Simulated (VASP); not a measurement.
**G0W0 gap of HfS2 against strain**

Wanted: the deformation potential of the gap of HfS2, from G0W0. The cell is of the CdI2 type, one of the forms listed for this formula. The start is a computed cell from the Materials Project.

Method: PBE; plane waves and PAW (Hf_sv_GW, S), in the first sound run; inputs show where later runs differ, in VASP 6.6.1.

## 1. The starting structure

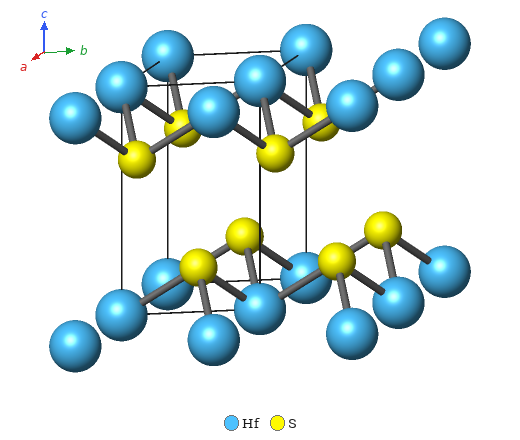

The starting structure, seen slightly off an axis (hafnium blue, sulfur yellow). 2×2×1 cells are drawn. Bonds to atoms that aren't drawn are left out. Some periodic images of atoms are drawn too.

As a file:

```
Hf S
1.0
     3.63966    0.00000    0.00000
    -1.81983    3.15204    0.00000
     0.00000    0.00000    6.05556
Hf S
1 2
Direct
  0.00000 0.00000 0.00000
  0.33333 0.66667 0.23605
  0.66667 0.33333 0.76395
```

## 2. Relaxation

The atoms are relaxed first inside the given cell, which is kept (ISIF = 2), since band edges depend on the positions.

INCAR

```
SYSTEM = HfS2
PREC = Accurate
ENCUT = 410
EDIFF = 1E-06
NELM = 100
ISMEAR = 0
SIGMA = 0.05
LREAL = .FALSE.
ALGO = Normal
GGA = PE
NBANDS = 18
LASPH = .TRUE.
LWAVE = .FALSE.
LCHARG = .FALSE.
KPAR = 8
IBRION = 2
NSW = 60
ISIF = 2
EDIFFG = -0.01
```

POSCAR

```
HfS2
1.0
    3.6396641800      0.0000000000      0.0000000000
   -1.8198320900      3.1520416411      0.0000000000
    0.0000000000      0.0000000000      6.0555624700
Hf S
1 2
Direct
    0.0000000000      0.0000000000      0.0000000000
    0.3333333333      0.6666666667      0.2360479500
    0.6666666667      0.3333333333      0.7639520500
```

KPOINTS

```
Automatic mesh
0
Gamma
7 7 4
0 0 0
```

The projector-augmented-wave data sets are Hf_sv_GW and S (PBE family, release 64).

The run is started by

```console
$ mpirun -np 8 vasp_std
```

Log:

```text
[banner, memory and clock lines left out]
running    8 mpi-ranks, on    1 nodes
 distrk:  each k-point on    1 cores,    8 groups
 distr:  one band on    1 cores,    1 groups

 POSCAR found type information on POSCAR HfS
 POSCAR found :  2 types and       3 ions
|                                                                             |
|           W    W    AA    RRRRR   N    N  II  N    N   GGGG   !!!           |
|           W    W   A  A   R    R  NN   N  II  NN   N  G    G  !!!           |
|           W    W  A    A  R    R  N N  N  II  N N  N  G       !!!           |
|           W WW W  AAAAAA  RRRRR   N  N N  II  N  N N  G  GGG   !            |
|           WW  WW  A    A  R   R   N   NN  II  N   NN  G    G                |
|           W    W  A    A  R    R  N    N  II  N    N   GGGG   !!!           |
|                                                                             |
|     For optimal performance we recommend to set                             |
|       NCORE = 2 up to number-of-cores-per-socket                            |
|     NCORE specifies how many cores store one orbital (NPAR=cpu/NCORE).      |
|     This setting can greatly improve the performance of VASP for DFT.       |
|     The default, NCORE=1 might be grossly inefficient on modern             |
|     multi-core architectures or massively parallel machines. Do your        |
|     Unfortunately you need to use the default for GW and RPA                |
|     calculations (for HF NCORE is supported but not extensively tested      |
|     yet).                                                                   |
|                                                                             |

 LDA part: xc-table for (Slater+PW92), standard interpolation
 POSCAR, INCAR and KPOINTS ok, starting setup
 FFT: planning ... GRIDC
 FFT: planning ... GRID_SOFT
 FFT: planning ... GRID
 WAVECAR not read
 entering main loop
       N       E                     dE             d eps       ncg     rms          rms(c)
DAV:   1     0.155122638979E+03    0.15512E+03   -0.10424E+04  1008   0.100E+03
DAV:   2    -0.183893448164E+02   -0.17351E+03   -0.17080E+03  1322   0.252E+02
DAV:   3    -0.284613547793E+02   -0.10072E+02   -0.10051E+02  1334   0.687E+01
DAV:   4    -0.285360699302E+02   -0.74715E-01   -0.74664E-01  1468   0.638E+00
DAV:   5    -0.285370682157E+02   -0.99829E-03   -0.99794E-03  1376   0.639E-01    0.861E+01
DAV:   6    -0.258568033455E+02    0.26803E+01   -0.70214E+00  1140   0.123E+01    0.624E+01
DAV:   7    -0.259448572016E+02   -0.88054E-01   -0.39836E+00  1338   0.106E+01    0.983E+00
DAV:   8    -0.257238549291E+02    0.22100E+00   -0.98574E-01  1174   0.495E+00    0.317E+00
DAV:   9    -0.257010241582E+02    0.22831E-01   -0.14283E-01  1264   0.198E+00    0.716E+00
DAV:  10    -0.256987963419E+02    0.22278E-02   -0.30000E-02  1330   0.952E-01    0.356E+00
DAV:  11    -0.256988332636E+02   -0.36922E-04   -0.12131E-03  1316   0.234E-01    0.139E+00
DAV:  12    -0.256987885070E+02    0.44757E-04   -0.18069E-04  1230   0.915E-02    0.781E-01
DAV:  13    -0.256987950944E+02   -0.65874E-05   -0.36941E-05  1322   0.330E-02    0.150E-01
DAV:  14    -0.256987964867E+02   -0.13922E-05   -0.65562E-06  1360   0.133E-02    0.221E-02
DAV:  15    -0.256987967474E+02   -0.26075E-06   -0.64757E-07   798   0.506E-03
   1 F= -.25698797E+02 E0= -.25698797E+02  d E =-.256988E+02
 curvature:   0.00 expect dE= 0.000E+00 dE for cont linesearch  0.000E+00
 trial: gam= 0.00000 g(F)=  0.432E-02 g(S)=  0.000E+00 ort = 0.000E+00 (trialstep = 0.100E+01)
 search vector abs. value=  0.432E-02
 bond charge predicted
       N       E                     dE             d eps       ncg     rms          rms(c)
DAV:   1    -0.257011830011E+02   -0.23865E-02   -0.22491E-01  1024   0.204E+00    0.591E-01
DAV:   2    -0.257018559516E+02   -0.67295E-03   -0.90405E-03  1268   0.503E-01    0.219E-01
DAV:   3    -0.257018286509E+02    0.27301E-04   -0.16241E-04  1434   0.749E-02    0.735E-02
DAV:   4    -0.257018260716E+02    0.25793E-05   -0.21367E-05  1344   0.235E-02    0.585E-02
DAV:   5    -0.257018243971E+02    0.16745E-05   -0.28411E-06  1180   0.870E-03    0.192E-02
DAV:   6    -0.257018236072E+02    0.78995E-06   -0.24842E-06  1010   0.776E-03
   2 F= -.25701824E+02 E0= -.25701824E+02  d E =-.302686E-02
 trial-energy change:   -0.003027  1 .order   -0.003031   -0.004315   -0.001748
 step:   1.6806(harm=  1.6806)  dis= 0.01715  next Energy=   -25.702423 (dE=-0.363E-02)
 bond charge predicted
       N       E                     dE             d eps       ncg     rms          rms(c)
DAV:   1    -0.257021239147E+02   -0.29952E-03   -0.10424E-01  1018   0.139E+00    0.377E-01
DAV:   2    -0.257024349919E+02   -0.31108E-03   -0.41964E-03  1272   0.343E-01    0.154E-01
DAV:   3    -0.257024223126E+02    0.12679E-04   -0.72263E-05  1426   0.500E-02    0.463E-02
DAV:   4    -0.257024207381E+02    0.15744E-05   -0.95846E-06  1356   0.157E-02    0.360E-02
DAV:   5    -0.257024197433E+02    0.99480E-06   -0.14326E-06   766   0.640E-03
   3 F= -.25702420E+02 E0= -.25702420E+02  d E =-.362300E-02
 curvature:  -0.84 expect dE=-0.196E-06 dE for cont linesearch -0.196E-06
 trial: gam=-0.00729 g(F)=  0.233E-06 g(S)=  0.000E+00 ort = 0.317E-04 (trialstep = 0.114E+01)
 search vector abs. value=  0.113E-09
 reached required accuracy - stopping structural energy minimisation
```

It took 18 s on 8 MPI ranks of AMD EPYC 7R43, shared host; peak memory 1.2 GiB.

Lines that name or quote the potential files are left out of all logs, and their timing lines are given in words.

Parts of OUTCAR (step 2):

```text
ion  position               nearest neighbor table
   1  0.000  0.000  0.000-   2 2.54   3 2.54   2 2.54   3 2.54   3 2.54   2 2.54
   2  0.333  0.667  0.236-   1 2.54   1 2.54   1 2.54
   3  0.667  0.333  0.764-   1 2.54   1 2.54   1 2.54

  LATTYP: Found a hexagonal cell.
 ALAT       =     3.6396641800
 C/A-ratio  =     1.6637695596

 Subroutine GETGRP returns: Found 12 space group operations
 (whereof 12 operations were pure point group operations)

The static configuration has the point symmetry D_3d.

 Found     28 irreducible k-points:

   k-points           NKPTS =     28   k-points in BZ     NKDIM =     28   number of bands    NBANDS=     18

   dimension x,y,z NGX =    24 NGY =   24 NGZ =   40
   dimension x,y,z NGXF=    48 NGYF=   48 NGZF=   80

   ENCUT  =  410.0 eV  30.13 Ry    5.49 a.u.   6.01  6.01 10.00*2*pi/ulx,y,z

   NELECT =      24.0000    total number of electrons

 k-points in reciprocal lattice and weights: Automatic mesh
   0.00000000  0.00000000  0.00000000       0.005
   0.14285714 -0.00000000  0.00000000       0.031
   0.28571429 -0.00000000  0.00000000       0.031
   0.42857143 -0.00000000  0.00000000       0.031
   0.14285714  0.14285714  0.00000000       0.031
   0.28571429  0.14285714  0.00000000       0.061
   0.42857143  0.14285714  0.00000000       0.031
   0.28571429  0.28571429  0.00000000       0.031
   0.00000000  0.00000000  0.25000000       0.010
[...]
0.42857143  0.14285714  0.50000000       0.031
   0.28571429  0.28571429  0.50000000       0.031

 average (electrostatic) potential at core
       1 -87.8013       2 -86.2732       3 -86.2732

 E-fermi :   4.5225

 k-point     1 :       0.0000    0.0000    0.0000
  band No.  band energies     occupation
    ...
      8       1.4569      2.00000
      9       1.4569      2.00000
     10       4.0861      2.00000
     11       4.1168      2.00000
     12       4.1168      2.00000
     13       6.1691      0.00000
     14       6.1691      0.00000
     15       6.7786      0.00000
     16       9.6105      0.00000
     17       9.6285      0.00000
    ...

 k-point     2 :       0.1429   -0.0000    0.0000
  band No.  band energies     occupation
    ...
      8       1.1947      2.00000
      9       1.5726      2.00000
     10       2.8715      2.00000
     11       3.6344      2.00000
     12       4.1134      2.00000
     13       6.1152      0.00000
     14       6.7641      0.00000
     15       7.1338      0.00000
     16       9.1889      0.00000
     17       9.6069      0.00000
    ...

 k-point     3 :       0.2857   -0.0000    0.0000
  band No.  band energies     occupation
    ...
      8       0.9879      2.00000
      9       1.2796      2.00000
     10       1.7525      2.00000
     11       3.0763      2.00000
     12       3.5069      2.00000
     13       5.7154      0.00000
     14       7.5713      0.00000
     15       7.8176      0.00000
     16       9.8336      0.00000
     17       9.9396      0.00000
    ...

  Total        0.1312730      0.1312730      0.3040130     -0.0000000     -0.0000000     -0.0000000
  in kB        3.0274589      3.0274589      7.0112432     -0.0000000     -0.0000000     -0.0000000
  external PRESSURE =       4.3553870 kB  Pullay stress =       0.0000000 kB

  energy-cutoff  :      410.00
  volume of cell :       69.47
      direct lattice vectors                 reciprocal lattice vectors
     3.639664180  0.000000000  0.000000000     0.274750623  0.158627346  0.000000000
    -1.819832090  3.152041641  0.000000000     0.000000000  0.317254692  0.000000000
     0.000000000  0.000000000  6.055562470     0.000000000  0.000000000  0.165137426

 POSITION                                       TOTAL-FORCE (eV/Angst)
 -----------------------------------------------------------------------------------
      0.00000      0.00000      0.00000         0.000000      0.000000      0.000000
     -0.00000      2.10136      1.44655         0.000000      0.000000      0.001553
      1.81983      1.05068      4.60901        -0.000000     -0.000000     -0.001553
 -----------------------------------------------------------------------------------
    total drift:                                0.000000     -0.000000      0.000000

  FREE ENERGIE OF THE ION-ELECTRON SYSTEM (eV)
  ---------------------------------------------------
  free  energy   TOTEN  =       -25.7024197433 eV

  energy  without entropy=      -25.7024197433  energy(sigma->0) =      -25.70241974

 reached required accuracy - stopping structural energy minimisation

[... 3 further parts left out ...]
```

The run keeps the 12 symmetry operations of its start, so it cannot find a distortion of lower symmetry.

Relaxation path:

```
step  energy less that of the first step (eV)  largest force (eV/Å)
   1                                   0.0000                0.2115
   2                                  -0.0030                0.0856
   3                                  -0.0036                0.0016
```

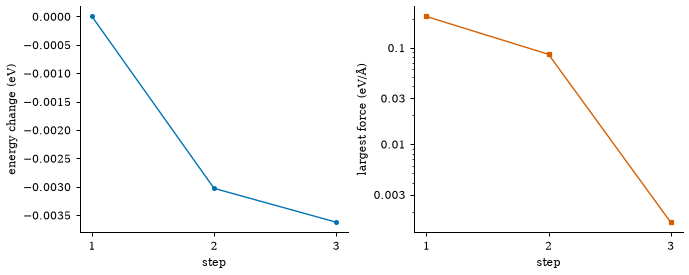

Energy and largest force along the relaxation.

The atoms that moved most (Å):

| atom | dx | dy | dz | length |
| --- | --- | --- | --- | --- |
| S2 | 0.000 | 0.000 | 0.017 | 0.017 |
| S3 | 0.000 | 0.000 | -0.017 | 0.017 |

Final coordinates:

```xyz
3
Lattice="3.6397 0.0000 0.0000 -1.8198 3.1520 0.0000 0.0000 0.0000 6.0556" Properties=species:S:1:pos:R:3 pbc="T T T"
Hf    0.0000    0.0000    0.0000
S     0.0000    2.1014    1.4465
S     1.8198    1.0507    4.6090
```

Numbers from this step:

```
free energy (TOTEN) : -25.70 eV
Fermi energy        : 4.522 eV
pressure            : 0.4355 GPa
```

At PBE, with these data sets, the largest force is down to 0.0016 eV/Å.

(Part 1 of 5 ends here.)

[Lines on the potential files, build, host, timing and source positions are cut from VASP's logs without a mark.]

[Logs are printed without paths, hosts, clocks, repeated set-up lines and the standing remarks that a program may print on its own settings, such as how far it seeks lower states.]

[Hosts, paths, dates, database ids (printed as entryN), source tags and the programs' standing remarks are cut or masked in the printed files.]

[Pressures printed for these runs are not shown converged in the cutoff: they can be off by several GPa and have the wrong sign.]

[In band tables of VASP the shares of atoms and orbitals are scaled to a sum of 1 inside the atoms' spheres.]
